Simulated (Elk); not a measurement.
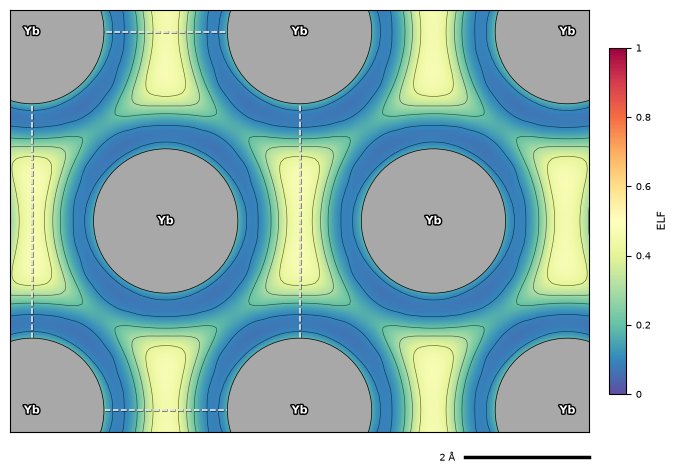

Yb. ELF on the (101) plane of the conventional cell. Grey discs cover the atomic cores.

Space group Im-3m; a structure from a database of computed crystals, not necessarily the ambient phase; the SCF solution may not be the lowest one; no Hubbard U on the f states and no spin–orbit coupling; spin-polarised.

Theory: Kohn-Sham DFT of a periodic cell, PBE, APW+lo converged in Elk.

The calculation treats all electrons.

```xyz
2
Lattice="4.3030 0.0000 0.0000 0.0000 4.3030 0.0000 0.0000 0.0000 4.3030" Properties=species:S:1:pos:R:3 pbc="T T T"
Yb    0.0000    0.0000    0.0000
Yb    2.1515    2.1515    2.1515
```

> Interpret the plot.

The plane passes through Yb nuclei. Yb–Yb (3.73 Å): the ELF is about 0.15 at the midpoint: no localised pair shows between them.

Time and hardware: the PBE single point behind this took 1.9 min (wall time) on 4 threads of Arm Neoverse V1. Launch command: `OMP_NUM_THREADS=4 elk`. The host was shared, so the time is rough.
